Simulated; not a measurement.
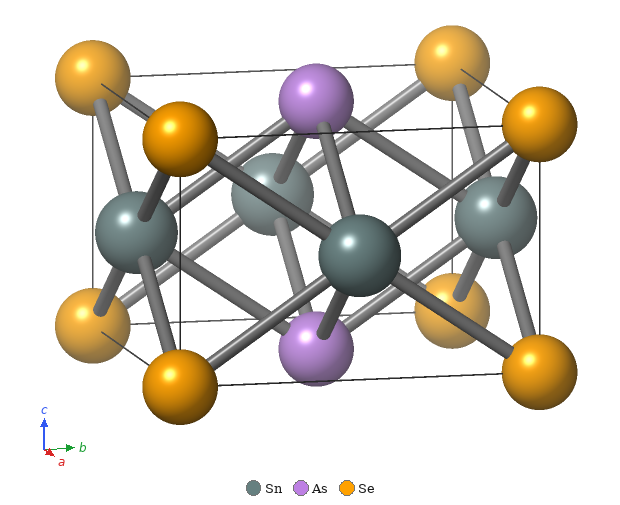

A ball-and-stick rendering, viewed slightly off an axis. One conventional unit cell is framed, with atoms on its boundary repeated. Cell: a = 5.20 Å, b = 5.20 Å, c = 3.54 Å, α = 90.00°, β = 90.00°, γ = 90.00°.

Origin of the cell: a structure type filled with these elements by a generator (whether the compound takes this form wasn't checked). Earlier steps of the study may have refined or changed the cell and positions. It was run through an electronic-structure code as a DFT input.

**Characterise what is shown.**

Formula: Sn₂AsSe. The symmetry is that of P4/mmm (No. 123), on a primitive tetragonal lattice. There are 4 atoms in the cell: 2 Sn, 1 As, 1 Se. About every Sn there are four As and four Se in a cubic arrangement (about 3.1 Å to As, 3.1 Å to Se). Each As atom has eight Sn in a cubic arrangement at about 3.1 Å around it. Se bonds to eight Sn in a cubic arrangement at about 3.1 Å. The bonds build a three-dimensional framework.

Electronic-structure method: DFT PBE, scalar-relativistic, plane waves, PAW. Parameters: a cutoff energy of 420 eV, a 10×10×14 k-point grid, Gaussian smearing of 0.1 eV, no spin polarisation.

**Is the electronic structure metallic or gapped?**

A metal: bands cross the Fermi level.

**What are the atomic charges by Bader's partition?**

Sn +0.65 e; As -0.50 e; Se -0.79 e.

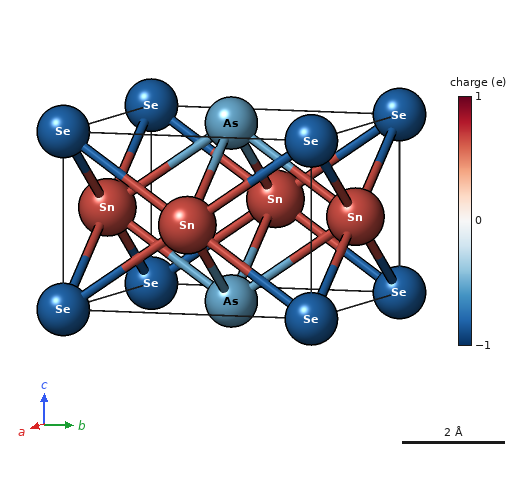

The atoms coloured by those charges. The run's cell of 4 atoms is drawn.

**Is this an equilibrium geometry for the method given?**

Yes. All forces vanish to within 0.01 eV/Å. The pressure is 0.0 GPa, close to zero.

The PBE single point behind this (4 atoms in its input) needed 79 s on one thread of Intel Xeon Platinum 8375C (Ice Lake), with a peak memory of 0.9 GiB. Launch command: `dft run input.yaml --threads 1 --pin off --max-ram 2560MiB --backend cpu --events-out ev --progress --plain --runs-dir out`. The host was shared, and the program was a development build.
